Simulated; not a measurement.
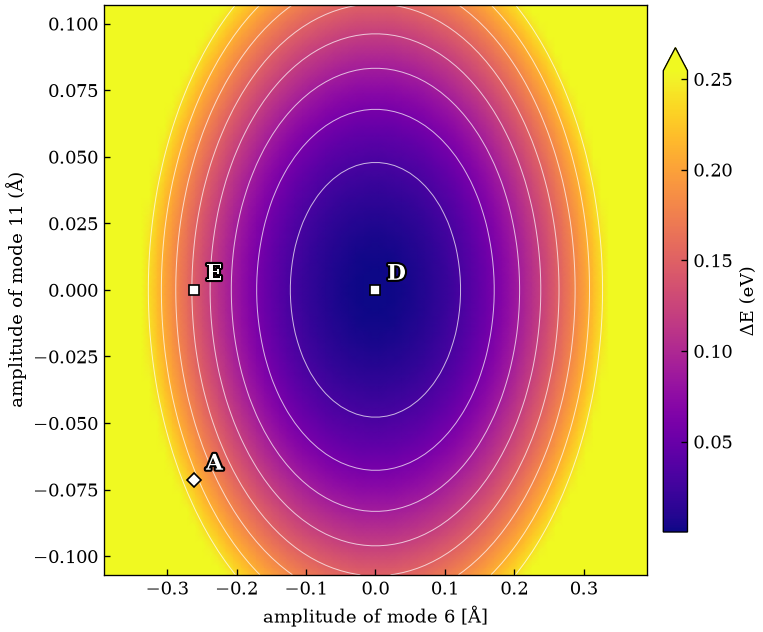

Cu₃Sn (Fm-3m, No. 225; 4 atoms in the cell). The energy is mapped over two normal modes frozen in (zone-centre modes of the 4-atom cell of this scan). Coordinates scanned: (1) amplitude of mode 6 (114 cm⁻¹), largest displacement; (2) amplitude of mode 11 (174 cm⁻¹), largest displacement. Nothing is relaxed (the cell and all other modes fixed). The grid has 7 × 7 points; 16 points were computed and 33 follow by symmetry. Points are written as (first, second). Energies are in eV per cell, from the lowest grid point. These are results of DFT PBE, scalar-relativistic, plane waves, PAW, not measurements. Settings: cutoff 520 eV, k-mesh 12×12×12, gaussian smearing 0.15 eV, no spin polarisation.

The picture shows a smooth colour map with a few white contour lines, one colour for all values above the top of the scale, lettered points. Between grid points the surface is interpolated.

> Is A the lowest point of the computed grid?

No. A lies 0.217 eV above the lowest grid point, which is at (0.00 Å, 0.000 Å).

> Rank the lettered points by energy, lowest first.

D (0.000 eV), E (0.146 eV), A (0.217 eV).

PAW datasets: the set soft_1.

Time and hardware: the run behind this (4 atoms in its input) took 38 min on 2 threads of Arm Neoverse N1. Command: `dft run input.yaml --threads 2 --pin off --max-ram 4096MiB --backend cpu --events-out ev --progress --plain --runs-dir out`. The host was shared, and the program was a development build.
